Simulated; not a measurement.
# ZrSe₂: ε₂ with and without spin–orbit coupling

ZrSe₂, trigonal, space group P3̄m1 (No. 164), with a = 3.798 Å and c = 6.192 Å. Both runs use PBE on 9 × 9 × 4 k-points, from independent transitions between the bands; one adds spin–orbit coupling. The plot shows ε₂ for a field across the optic axis.

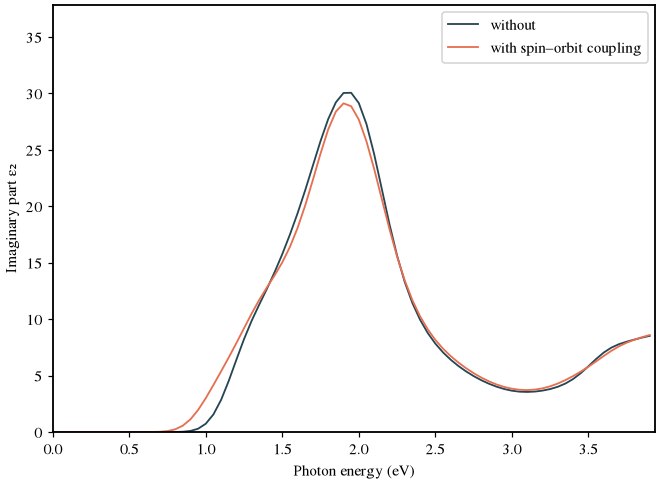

| run | smallest vertical gap (eV) | ε∞, field across the optic axis | one peak of ε₂ (eV) |
| --- | --- | --- | --- |
| without | 1.05 | 16.14 | 1.9 |
| with spin–orbit coupling | 0.91 | 16.40 | 1.9 |

The coupling changes the smallest vertical gap by −0.14 eV. In the range drawn the two curves lie at most 9 % of the tallest peak apart. Small bumps can be left over from the k-mesh. Local fields are left out. The smallest gap of all, 0.43 eV on the mesh, is indirect; the weak absorption that sets in there needs phonons and is missing here. PBE as a rule gives too small a gap.

Unless a measurement is named, the values are calculated.

Run times and hardware (SCF and optical response, ZrSe2, 3 atoms, k-mesh 7×7×4, cutoff 420 eV, dense mesh 9×9×4), all on 4 threads of Intel Xeon Platinum 8259CL at 2.50GHz (Skylake/Cascade Lake), shared host:

| level | wall time |
| --- | --- |
| PBE | 74 s |
| PBE, spin-orbit | 12 min |
